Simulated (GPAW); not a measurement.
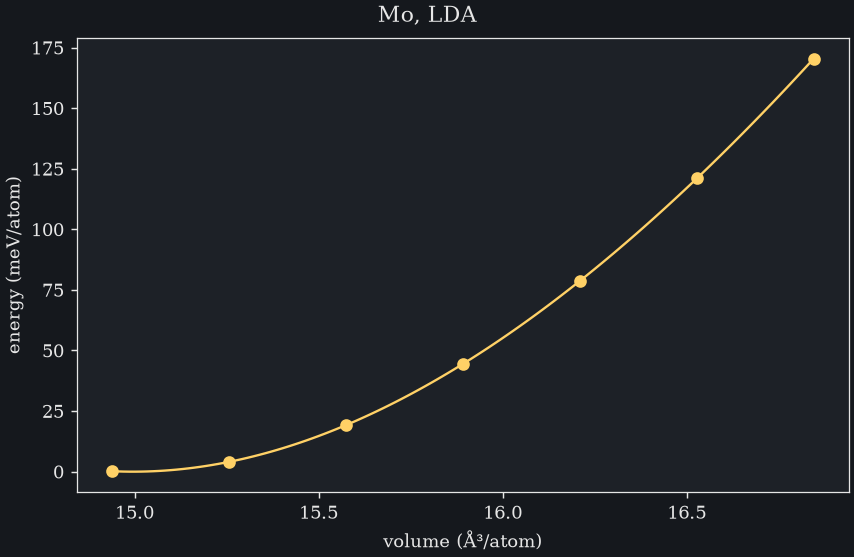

Plotted: energy against volume for Mo, space group Im-3m (No. 229).

Structure:
```yaml
crystal:
  lattice:
    - [2.74324, 0.00000, 0.00000]
    - [-0.91441, 2.58635, 0.00000]
    - [-0.91441, -1.29317, 2.23984]
  atoms:
    - { symbol: Mo, position: [0.00000, 0.00000, 0.00000] }
```

Computed with GPAW 26.7.0: PAW DFT in plane waves, on a grid or in atomic orbitals, no spin polarisation; energies at scaled volumes of the given cell, shape and fractions fixed, counted from the fit's minimum, third-order Birch-Murnaghan fit. Level: LDA.

```json
{"setting": "k mesh", "value": "9×9×9"}
{"setting": "occupations", "value": "Fermi–Dirac"}
{"setting": "smearing width", "value": "0.05 eV"}
{"setting": "potentials", "value": "PAW data sets made by gpaw setup for the functional"}
{"setting": "wave cutoff", "value": "600 eV"}
{"setting": "program settings", "value": "basis pw"}
```

From this curve and the settings, what does the calculation give for the pressure at the same points?

The pressure falls from 1.02 GPa at volume 14.94 Å³/atom to −26.72 GPa at 16.85 Å³/atom, and changes sign near 14.99 Å³/atom.

```tsv
volume (Å³/atom)	pressure (GPa)
14.94	1.02
15.26	-5.00
15.57	-10.39
15.89	-15.20
16.21	-19.49
16.53	-23.32
16.85	-26.72
```

Limits of the calculation: the fit and the printed pressures don't fully agree, or the minimum lies near the end of the range.

Cost: the LDA equation of state behind this needed 15 s of wall time on one thread of AMD EPYC 9R45 (Zen 5). The host was shared, so the time is rough.
